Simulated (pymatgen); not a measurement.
# CrF₄: X-ray and neutron lines compared

CrF₄ in the tetragonal space group P4₂/mnm, a = 8.056 Å and c = 3.786 Å (computed by DFT). Both patterns were computed from this one structure by kinematic theory, for Cu Kα radiation (1.5418 Å) and neutrons of 1.5402 Å (nuclear scattering alone). The axis d doesn’t depend on the wavelength, so lines of the same planes stand at the same place.

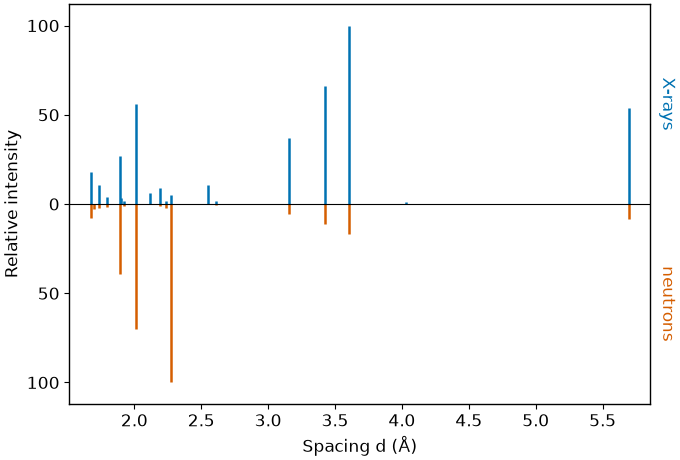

In the range that both cover, (210) (d = 3.603 Å) is the strongest line with X-rays and (221) (d = 2.276 Å) with neutrons. (221) goes from 5 % with X-rays to 100 % with neutrons. (210) goes from 100 % with X-rays to 17 % with neutrons. X-rays scatter from electrons, so Cr with 24 of them outweighs F with 9, and the atoms' scattering falls off towards small d. Neutrons scatter from nuclei, without such a fall-off, and with scattering lengths that have nothing to do with the number of electrons: 3.6 fm for Cr and 5.7 fm for F. Both patterns are scaled to their strongest line in the range shown; lines under about 1 % are missing. Whether CrF₄ takes this structure at room conditions isn't tested here.

Measured cost of the runs behind these results (pymatgen, CrF4), all on 1 thread of Arm Neoverse V1, shared host:

| run | wall time |
| --- | --- |
| X-ray powder pattern | 1.5 s |
| neutron powder pattern | 1.5 s |
